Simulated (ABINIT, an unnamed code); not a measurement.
**MgTe (Fm-3m): one start, several treatments of the self-energy**

How much does the gap of MgTe (Fm-3m) depend on the approximation to the self-energy?

Main program and level: ABINIT 10.8.3; LDA and many-body steps on it, plane waves.

## (1) Starting point

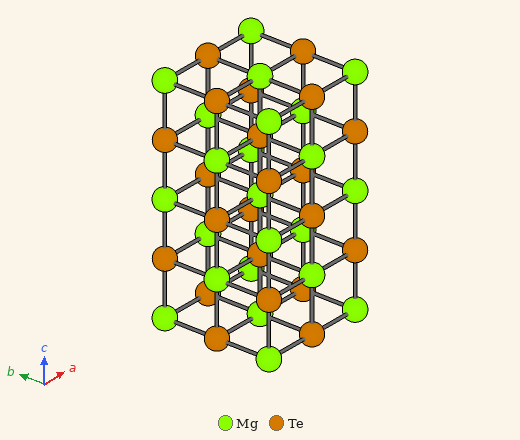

The starting structure, seen from a free direction (magnesium green, tellurium orange). 1×1×2 cells are drawn. This picture shows the conventional cell, with its axes. Some periodic images of atoms are drawn too.

The cell and positions are those that the Materials Project relaxed with its own functionals (PBE, PBE+U or r2SCAN), kept fixed. This is not the form that MgTe usually takes at ambient conditions. Spin-orbit coupling is left out unless a step names it.

## (2) Empty states on the mesh, 4×4×4 mesh, 185 bands

This step: ABINIT 10.8.3; DFT, LDA, plane waves, norm-conserving pseudopotentials.

The sums over transitions need many empty states on a uniform mesh; this step solves for them.

The input, run.abi:

```
acell 3*1.0 Angstrom
rprim 
  -0.000000000000 2.972395220000 2.972395220000
  2.972395220000 -0.000000000000 2.972395220000
  2.972395220000 2.972395220000 -0.000000000000
ntypat 2
znucl 12 52
natom 2
typat 1 2
xred 
  0.000000000000 0.000000000000 0.000000000000
  0.500000000000 0.500000000000 0.500000000000
pp_dirpath "pseudos"
pseudos "Mg.upf, Te.upf"
ecut 38
ngkpt 4 4 4
nshiftk 1
shiftk 0 0 0
kptopt 1
chksymbreak 0
iscf -2
irdden 1
istwfk *1
nband 185
nbdbuf 16
tolwfr 1e-09
nstep 60
prtvol 0
indata_prefix "in"
outdata_prefix "out"
tmpdata_prefix "tmp"
```

Started as:

```sh
> OMP_NUM_THREADS=1 mpirun -n 4 abinit run.abi > log
```

Numbers of over 12 decimals in the logs are rounded to 6 here.

Log:

```text
.Version 10.8.3 of ABINIT. v10.8.2 released Aug 2026.

 Symmetries : space group Fm -3 m (#225); Bravais cF (face-center cubic)
[... echo of the input left out ...]
== DATASET  1 ==================================================================
-   mpi_nproc: 4, omp_nthreads: 1 (-1 if OMP is not activated)

--- !DatasetInfo
iteration_state: {dtset: 1, }
dimensions: {natom: 2, nkpt: 8, mband: 185, nsppol: 1, nspinor: 1, nspden: 1, mpw: 3996, }
cutoff_energies: {ecut:  38.0, pawecutdg:  -1.0, }
[...]
4.16991    4.16991    4.17209    4.17209    4.17209    4.17649    4.23653    4.23653
   4.23653    4.40579    4.43473    4.43473    4.43473    4.63230    4.63650    4.69667
   4.71310
 prteigrs : prtvol=0 or 1, do not print more k-points.

== END DATASET(S) ==============================================================
================================================================================

 -outvars: echo values of variables after computation  --------
            nband         185
             nkpt           8
          spgroup         225
 [... the other variables as echoed above ...]

 Calculation completed.
```

Run time: 52 s. Hardware: 4 MPI ranks of Intel Xeon Platinum 8488C (Sapphire Rapids), shared host; peak memory 0.43 GiB; 3.4 min of CPU time.

Numbers from this step:

| Property | Result |
| --- | --- |
| gap | 0.3532 eV |
| k of the valence top | 0, 0, 0 |
| k of the conduction bottom | 0.5, 0.5, 0 |
| least direct gap | 1.995 eV |
| k points computed | 8 |
| lowest point of the top converged band, above the valence top | 108.7220 eV |

On this mesh the gap is 0.353 eV.

The density comes from a self-consistent run that is not shown.

## (3) Screening, 4×4×4 mesh, 76 bands, screening to 141.5 eV

The RPA dielectric matrix is built and inverted for each q.

This step: RPA screening on LDA, plane waves, norm-conserving pseudopotentials.

Edit run.abi of step 2 so:

```diff
@@ -20,10 +20,11 @@
 chksymbreak 0
-iscf -2
-irdden 1
 istwfk *1
-nband 185
-nbdbuf 16
-tolwfr 1e-09
-nstep 60
-prtvol 0
+occopt 1
+irdwfk 1
+optdriver 3
+nband 76
+ecuteps 5.2
+inclvkb 2
+awtr 1
+symchi 1
 indata_prefix "in"
```

Log:

```text
.Version 10.8.3 of ABINIT. v10.8.2 released Aug 2026.

 Symmetries : space group Fm -3 m (#225); Bravais cF (face-center cubic)
[... echo of the input left out ...]
== DATASET  1 ==================================================================
-   mpi_nproc: 4, omp_nthreads: 1 (-1 if OMP is not activated)

--- !DatasetInfo
iteration_state: {dtset: 1, }
dimensions: {natom: 2, nkpt: 8, mband: 76, nsppol: 1, nspinor: 1, nspden: 1, mpw: 3996, }
cutoff_energies: {ecut:  38.0, pawecutdg:  -1.0, }
electrons: {nelect:   2.60000000E+01, charge:   0.00000000E+00, occopt:   1.00000000E+00, tsmear:   1.00000000E-02, }

 SCREENING: Calculation of the susceptibility and dielectric matrices

 Based on a program developped by R.W. Godby, V. Olevano, G. Onida, and L. Reining.
 Incorporated in ABINIT by V. Olevano, G.-M. Rignanese, and M. Torrent.
.Using double precision arithmetic ; gwpc =  8

[... cell and pseudopotentials left out ...]
--------------------------------------------------------------------------------

 ==== K-mesh for the wavefunctions ====
 Number of points in the irreducible wedge :     8
[... list of points left out ...]
 Together with 48 symmetry operations and time-reversal symmetry
 yields    64 points in the full Brillouin Zone.

 ==== Q-mesh for the screening function ====
 Number of points in the irreducible wedge :     8
[... list of points left out ...]
 Together with 48 symmetry operations and time-reversal symmetry
 yields    64 points in the full Brillouin Zone.

 setmesh: FFT mesh size selected  =    30x   30x   30
          total number of points  =        27000

 vcoul_init : cutoff-mode = AUXILIARY_FUNCTION
 q-points for optical limit:   1
     1)      0.000010    0.000020    0.000030

- screening: taking advantage of time-reversal symmetry
- Maximum band index for partially occupied states nbvw = 13
- Remaining bands to be divided among processors   nbcw = 63
- Number of bands treated by each node ~15

 Number of electrons calculated from density =   26.0000; Expected =   26.0000
 average of density, n =  0.073355
 r_s =    1.4819
 omega_plasma =   26.1258 [eV]

 calculating chi0 at frequencies [eV] :
  1    0.000000E+00    0.000000E+00
  2    0.000000E+00    2.612577E+01

--------------------------------------------------------------------------------
  q-point number  1        q = ( 0.000000, 0.000000, 0.000000) [r.l.u.]
--------------------------------------------------------------------------------
[... chi0 elements left out ...]
 For q-point:  0.000010 0.000020 0.000030
  dielectric constant =  13.7842
  dielectric constant without local fields =  15.7435

  Average fulfillment of the sum rule on Im[epsilon] for q-point    1 :     55.03  [%]
[... wings left out ...]
  q-point number  2        q = ( 0.250000, 0.000000, 0.000000) [r.l.u.]
--------------------------------------------------------------------------------
[... chi0 elements left out ...]
  Average fulfillment of the sum rule on Im[epsilon] for q-point    2 :     69.98  [%]

 [... 6 further q-points ...]
```

Elapsed: 19 s, on 4 MPI ranks; peak memory 0.84 GiB; 74 s of CPU time.

This step gave:

* ε∞ with local fields, on this mesh, along the program's q direction: 13.78
* the same without local fields: 15.74
* plasma frequency: 26.13 eV
* plane waves in the screening matrix: 181

Local fields lower ε∞ by 12 %. On a Γ-centred mesh this coarse the value itself is usually too large, while a short band sum pulls it down.

## (4) G0W0, Godby-Needs plasmon pole

The self-energy is evaluated for the states that the input lists, and the levels follow from it, in one-shot runs by the linearised quasiparticle equation.

This step: G0W0 on LDA, plane waves, norm-conserving pseudopotentials.

Edit run.abi of step 3 so:

```diff
@@ -23,8 +23,17 @@
 irdwfk 1
-optdriver 3
+optdriver 4
 nband 76
+gwcalctyp 0
+ecutsigx 38
+symsigma 1
+nkptgw 2
+kptgw 
+  0.0000000000 0.0000000000 0.0000000000
+  0.5000000000 0.5000000000 0.0000000000
+bdgw 
+  11 17
+  12 15
 ecuteps 5.2
-inclvkb 2
-awtr 1
-symchi 1
+irdscr 1
+ppmodel 1
 indata_prefix "in"
```

Log:

```text
.Version 10.8.3 of ABINIT. v10.8.2 released Aug 2026.

 Symmetries : space group Fm -3 m (#225); Bravais cF (face-center cubic)
[... echo of the input left out ...]
== DATASET  1 ==================================================================
-   mpi_nproc: 4, omp_nthreads: 1 (-1 if OMP is not activated)

--- !DatasetInfo
iteration_state: {dtset: 1, }
dimensions: {natom: 2, nkpt: 8, mband: 76, nsppol: 1, nspinor: 1, nspden: 1, mpw: 3996, }
cutoff_energies: {ecut:  38.0, pawecutdg:  -1.0, }
electrons: {nelect:   2.60000000E+01, charge:   0.00000000E+00, occopt:   1.00000000E+00, tsmear:   1.00000000E-02, }

 SIGMA: Calculation of the GW corrections

 Based on a program developped by R.W. Godby, V. Olevano, G. Onida, and L. Reining.
 Incorporated in ABINIT by V. Olevano, G.-M. Rignanese, and M. Torrent.
.Using double precision arithmetic ; gwpc =  8

[... cell and pseudopotentials left out ...]
--------------------------------------------------------------------------------

 ==== K-mesh for the wavefunctions ====
 Number of points in the irreducible wedge :     8
[... list of points left out ...]
 Together with 48 symmetry operations and time-reversal symmetry
 yields    64 points in the full Brillouin Zone.

 ==== Q-mesh for screening function ====
 Number of points in the irreducible wedge :     8
[... list of points left out ...]
 Together with 48 symmetry operations and time-reversal symmetry
 yields    64 points in the full Brillouin Zone.

 vcoul_init : cutoff-mode = AUXILIARY_FUNCTION
 q-points for optical limit:   1
     1)      0.000010    0.000020    0.000030
 setmesh: FFT mesh size selected  =    45x   45x   45
          total number of points  =        91125

 Number of electrons calculated from density =   26.0000; Expected =   26.0000
 average of density, n =  0.073355
 r_s =    1.4819
 omega_plasma =   26.1258 [eV]

 === KS Band Gaps ===
  >>>> For spin  1
   Minimum direct gap =   1.9950 [eV], located at k-point      :   0.0000  0.0000  0.0000
   Fundamental gap    =   0.3532 [eV], Top of valence bands at :   0.0000  0.0000  0.0000
                                       Bottom of conduction at :   0.5000  0.5000  0.0000
 SIGMA fundamental parameters:
 PLASMON POLE MODEL  1
 number of plane-waves for SigmaX                 3839
 number of plane-waves for SigmaC and W            181
 number of plane-waves for wavefunctions          3839
 number of bands                                    76
 number of independent spin polarizations            1
 number of spinorial components                      1
 number of k-points in IBZ                           8
 number of q-points in IBZ                           8
 number of symmetry operations                      48
 number of k-points in BZ                           64
 number of q-points in BZ                           64
 number of frequencies for dSigma/dE                 9
 frequency step for dSigma/dE [eV]                0.25
 number of omega for Sigma on real axis              0
 max omega for Sigma on real axis  [eV]           0.00
 zcut for avoiding poles [eV]                     0.10

 EPSILON^-1 parameters (SCR file):
 dimension of the eps^-1 matrix on file            181
 dimension of the eps^-1 matrix used               181
 number of plane-waves for wavefunctions          3839
 number of bands                                    76
 number of q-points in IBZ                           8
 number of frequencies                               2
 number of real frequencies                          1
 number of imag frequencies                          1

 matrix elements of self-energy operator (all in [eV])

 Perturbative Calculation

--- !SelfEnergy_ee
iteration_state: {dtset: 1, }
kpoint     : [   0.000,    0.000,    0.000, ]
spin       : 1
KS_gap     :    1.995
QP_gap     :    3.387
Delta_QP_KS:    1.392
data: !SigmaeeData |
     Band     E0 <VxcDFT>   SigX SigC(E0)      Z dSigC/dE  Sig(E)    E-E0       E
       11   4.107 -12.396 -15.095   1.641   0.791  -0.265 -13.232  -0.836   3.271
       12   4.107 -12.396 -15.095   1.641   0.791  -0.265 -13.232  -0.836   3.271
       13   4.107 -12.396 -15.095   1.641   0.791  -0.265 -13.232  -0.836   3.271
       14   6.102 -11.658  -7.337  -3.628   0.803  -0.246 -11.102   0.557   6.658
       15  10.177  -8.840  -3.933  -4.227   0.799  -0.252  -8.297   0.543  10.721
       16  10.177  -8.840  -3.933  -4.227   0.799  -0.252  -8.297   0.543  10.721
       17  10.177  -8.840  -3.933  -4.227   0.799  -0.252  -8.297   0.543  10.721

--- !SelfEnergy_ee
iteration_state: {dtset: 1, }
kpoint     : [   0.500,    0.500,    0.000, ]
spin       : 1
KS_gap     :    2.160
QP_gap     :    3.521
Delta_QP_KS:    1.361
data: !SigmaeeData |
     Band     E0 <VxcDFT>   SigX SigC(E0)      Z dSigC/dE  Sig(E)    E-E0       E
       12   2.300 -11.354 -14.423   1.988   0.781  -0.281 -12.198  -0.844   1.456
       13   2.300 -11.354 -14.423   1.988   0.781  -0.281 -12.198  -0.844   1.456
       14   4.460 -10.109  -6.236  -3.227   0.801  -0.249  -9.592   0.517   4.977
       15   7.221  -8.214  -3.962  -3.771   0.808  -0.238  -7.826   0.388   7.610

== END DATASET(S) ==============================================================
================================================================================

 -outvars: echo values of variables after computation  --------
           etotal      0.0000000000E+00
            nband          76
             nkpt           8
          spgroup         225
 [... the other variables as echoed above ...]

 Calculation completed.
```

It took 6.7 s on 4 MPI ranks; peak memory 0.83 GiB; 25 s of CPU time.

Numbers from this step:

```yaml
g0w0_gap_on_the_points_computed: 1.706 eV
starting_gap_on_the_mesh: 0.3532 eV
k_of_the_valence_top: 0, 0, 0
k_of_the_conduction_bottom: 0.5, 0.5, 0
z_at_the_valence_top: 0.791
z_at_the_conduction_bottom: 0.801
least_direct_g0w0_gap_on_the_computed_points: 3.387 eV
```

The gap on the mesh goes from 0.35 eV to 1.71 eV, a correction of +1.35 eV.

## (5) G0W0, Engel-Farid plasmon pole

Edit run.abi of step 4 so:

```diff
@@ -37,3 +37,3 @@
 irdscr 1
-ppmodel 1
+ppmodel 4
 indata_prefix "in"
```

Log:

```text
.Version 10.8.3 of ABINIT. v10.8.2 released Aug 2026.

 Symmetries : space group Fm -3 m (#225); Bravais cF (face-center cubic)
[... echo of the input left out ...]
== DATASET  1 ==================================================================
-   mpi_nproc: 4, omp_nthreads: 1 (-1 if OMP is not activated)

--- !DatasetInfo
iteration_state: {dtset: 1, }
dimensions: {natom: 2, nkpt: 8, mband: 76, nsppol: 1, nspinor: 1, nspden: 1, mpw: 3996, }
cutoff_energies: {ecut:  38.0, pawecutdg:  -1.0, }
electrons: {nelect:   2.60000000E+01, charge:   0.00000000E+00, occopt:   1.00000000E+00, tsmear:   1.00000000E-02, }

 SIGMA: Calculation of the GW corrections

 Based on a program developped by R.W. Godby, V. Olevano, G. Onida, and L. Reining.
 Incorporated in ABINIT by V. Olevano, G.-M. Rignanese, and M. Torrent.
.Using double precision arithmetic ; gwpc =  8

[... cell and pseudopotentials left out ...]
--------------------------------------------------------------------------------

 ==== K-mesh for the wavefunctions ====
 Number of points in the irreducible wedge :     8
[... list of points left out ...]
 Together with 48 symmetry operations and time-reversal symmetry
 yields    64 points in the full Brillouin Zone.

 ==== Q-mesh for screening function ====
 Number of points in the irreducible wedge :     8
[... list of points left out ...]
 Together with 48 symmetry operations and time-reversal symmetry
 yields    64 points in the full Brillouin Zone.

 vcoul_init : cutoff-mode = AUXILIARY_FUNCTION
 q-points for optical limit:   1
     1)      0.000010    0.000020    0.000030
 setmesh: FFT mesh size selected  =    45x   45x   45
          total number of points  =        91125

 Number of electrons calculated from density =   26.0000; Expected =   26.0000
[...]
number of omega for Sigma on real axis              0
 max omega for Sigma on real axis  [eV]           0.00
 zcut for avoiding poles [eV]                     0.10

 EPSILON^-1 parameters (SCR file):
 dimension of the eps^-1 matrix on file            181
 dimension of the eps^-1 matrix used               181
 number of plane-waves for wavefunctions          3839
 number of bands                                    76
 number of q-points in IBZ                           8
 number of frequencies                               2
 number of real frequencies                          1
 number of imag frequencies                          1

 matrix elements of self-energy operator (all in [eV])

 Perturbative Calculation

--- !SelfEnergy_ee
iteration_state: {dtset: 1, }
kpoint     : [   0.000,    0.000,    0.000, ]
spin       : 1
KS_gap     :    1.995
QP_gap     :    3.315
Delta_QP_KS:    1.320
data: !SigmaeeData |
     Band     E0 <VxcDFT>   SigX SigC(E0)      Z dSigC/dE  Sig(E)    E-E0       E
       11   4.107 -12.396 -15.095   1.526   0.798  -0.253 -13.332  -0.936   3.171
       12   4.107 -12.396 -15.095   1.526   0.798  -0.253 -13.332  -0.936   3.171
       13   4.107 -12.396 -15.095   1.526   0.798  -0.253 -13.332  -0.936   3.171
[...]
--- !SelfEnergy_ee
iteration_state: {dtset: 1, }
kpoint     : [   0.500,    0.500,    0.000, ]
spin       : 1
KS_gap     :    2.160
QP_gap     :    3.503
Delta_QP_KS:    1.343
data: !SigmaeeData |
     Band     E0 <VxcDFT>   SigX SigC(E0)      Z dSigC/dE  Sig(E)    E-E0       E
[...]
14   4.460 -10.109  -6.236  -3.400   0.810  -0.235  -9.726   0.383   4.843
       15   7.221  -8.214  -3.962  -3.906   0.816  -0.225  -7.931   0.283   7.505

== END DATASET(S) ==============================================================
================================================================================

 -outvars: echo values of variables after computation  --------
           etotal      0.0000000000E+00
            nband          76
             nkpt           8
          spgroup         225
 [... the other variables as echoed above ...]

 Calculation completed.
```

Run time: 5.3 s. Hardware: 4 MPI ranks; peak memory 0.69 GiB.

This step gave:

- G0W0 gap on the points computed: 1.672 eV
- starting gap on the mesh: 0.3532 eV
- k of the valence top: 0, 0, 0
- k of the conduction bottom: 0.5, 0.5, 0
- Z at the valence top: 0.798
- Z at the conduction bottom: 0.81
- least direct G0W0 gap on the computed points: 3.315 eV

Against G0W0 in ABINIT (4×4×4 mesh, 76 bands, screening to 141.5 eV, Godby-Needs plasmon pole), the gap moves by −0.034 eV.

## (6) G0W0, von der Linden-Horsch plasmon pole

Edit run.abi of step 5 so:

```diff
@@ -37,3 +37,3 @@
 irdscr 1
-ppmodel 4
+ppmodel 3
 indata_prefix "in"
```

Log:

```text
.Version 10.8.3 of ABINIT. v10.8.2 released Aug 2026.

 Symmetries : space group Fm -3 m (#225); Bravais cF (face-center cubic)
[... echo of the input left out ...]
== DATASET  1 ==================================================================
-   mpi_nproc: 4, omp_nthreads: 1 (-1 if OMP is not activated)

--- !DatasetInfo
iteration_state: {dtset: 1, }
dimensions: {natom: 2, nkpt: 8, mband: 76, nsppol: 1, nspinor: 1, nspden: 1, mpw: 3996, }
cutoff_energies: {ecut:  38.0, pawecutdg:  -1.0, }
[...]
Band     E0 <VxcDFT>   SigX SigC(E0)      Z dSigC/dE  Sig(E)    E-E0       E
[...]
14   4.460 -10.109  -6.236  -3.731   0.867  -0.153  -9.986   0.123   4.583
       15   7.221  -8.214  -3.962  -4.276   0.873  -0.145  -8.235  -0.021   7.200

== END DATASET(S) ==============================================================
================================================================================

 -outvars: echo values of variables after computation  --------
           etotal      0.0000000000E+00
            nband          76
             nkpt           8
          spgroup         225
 [... the other variables as echoed above ...]

 Calculation completed.
```

Wall time 5.2 s (4 MPI ranks); peak memory 0.73 GiB.

Numbers from this step:

| Item | Value |
| --- | --- |
| G0W0 gap on the points computed | 1.692 eV |
| starting gap on the mesh | 0.3532 eV |
| k of the valence top | 0, 0, 0 |
| k of the conduction bottom | 0.5, 0.5, 0 |
| least direct G0W0 gap on the computed points | 3.445 eV |

Against G0W0 in ABINIT (4×4×4 mesh, 76 bands, screening to 141.5 eV, Godby-Needs plasmon pole), the gap moves by −0.014 eV.

(Continued in part 2 of 2.)

[Paths, hosts, dates, memory and timing lines, banners, echoed tables and standing remarks are left out of the program output.]

[Logs are printed without paths, hosts, clocks, repeated set-up lines and the standing remarks that a program may print on its own settings, such as how far it seeks lower states.]

[Runs of the session that timed out or met a known fault of the program may be left out.]

[Hosts, paths, dates, database ids (printed as entryN), source tags and the programs' standing remarks are cut or masked in the printed files.]

[G0W0 gaps are taken among the corrected bands and points alone; a level outside them can change the order at an edge.]

[Where the unnamed code stands beside ABINIT at settings called matched, ABINIT's density can come from a denser mesh and the files from another edition; pairs whose starting gaps differed by over 0.03 eV were left out, so agreement reads better than it is.]
